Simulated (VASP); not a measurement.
## TiAu: electronic free energy of the static lattice less the lowest against volume, fitted and tested on a withheld row

System: TiAu, 2 Ti and 2 Au in the cell, space group Pmma. From the study “A VASP study of TiAu (PBEsol + D3(BJ)): structure first, properties next”.

Method: PBEsol with D3(BJ); plane waves and PAW (Ti_sv, Au) (VASP 6.6.1). Settings shared by all rows: PAW datasets (Ti_sv, Au), PAW release PBE 64, 6×9×6 k-mesh, ENCUT 400 eV, ISMEAR 1, SIGMA 0.2 eV. Spin-orbit coupling is left out, and with elements this heavy it would split and shift bands near the Fermi level. The k-sampling is coarse for a metal, so the Fermi level, pressures and the shape of the cell carry errors. No search among competing phases was made, and a listed structure need not be the one stable at ambient conditions. All values are for a static lattice at zero temperature.

Each row is one run; the cell is scaled evenly and the fractional positions agree within 0.0002.

Computed values, one withheld:

```csv
volume (Å³/atom),electronic free energy of the static lattice less the lowest (meV/atom)
14.619,38.50
14.931,16.95
15.242,4.41
15.553,0.00
15.864,2.80
16.175,12.10
16.486,?
```

What electronic free energy of the static lattice less the lowest should the row at volume = 16.486 Å³/atom hold? Fit a suitable law to the other rows.

**Law.** Energy against volume follows the Birch–Murnaghan form, which is a polynomial in the Eulerian strain: third order, a cubic in t = (V/15.553)^(−2/3) − 1. In symbols, E = c0 + c1 t + c2 t² + c3 t³, with electronic free energy of the static lattice less the lowest in meV/atom.

**Fit.** Least squares on 6 rows gives c0 = -0.0069771, c1 = 51.6257, c2 = 20287.7 and c3 = 3853.55.

```csv
volume (Å³/atom),t,computed,fit,computed − fit
14.619,0.042152,38.50,38.505,-0.005
14.931,0.027583,16.95,16.933,0.017
15.242,0.013557,4.41,4.431,-0.021
15.553,0,0.00,-0.007,0.007
15.864,-0.013113,2.80,2.796,0.004
16.175,-0.025803,12.10,12.103,-0.003
```

The slope vanishes at t = -0.001273, so the minimum lies at V = 15.553 × (1 + t)^(−3/2) = 15.58 Å³/atom. There B = V d²E/dV² = (4/9)(1 + t)² (d²E/dt²) / V = 185 GPa.

Shape and fractional positions are held, so this modulus can lie above that of a cell free to relax.

**Prediction.** At volume = 16.486 Å³/atom, t = -0.038094, so the law predicts 27.254 meV/atom. The computed value is 27.15 meV/atom, 0.104 below the prediction. The row lies beyond the fitted rows, so this is an extrapolation. The miss is 8.8 times the rms residual of the fit, 0.012.

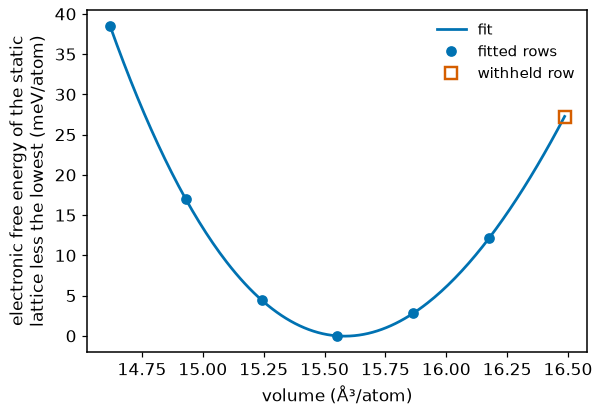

The rows, the fitted law and the withheld row.

Wall times in the study that this comes from, which may hold more runs than are used here (VASP, SCF, PBEsol+D3(BJ), TiAu, 4 atoms, k-mesh 6×9×6, cutoff 400 eV): 7 runs, 9.4 to 11 s each, on 4 MPI ranks of Intel Xeon 6975P-C (Granite Rapids), shared host.

[Lines on the potential files, build, host, timing and source positions are cut from VASP's logs without a mark.]

[Logs are printed without paths, hosts, clocks, repeated set-up lines and the standing remarks that a program may print on its own settings, such as how far it seeks lower states.]

[Hosts, paths, dates, database ids (printed as entryN), source tags and the programs' standing remarks are cut or masked in the printed files.]

[A measured line is paired with the nearest computed mode of its activity, which favours agreement.]

[In band tables of VASP the shares of atoms and orbitals are scaled to a sum of 1 inside the atoms' spheres.]
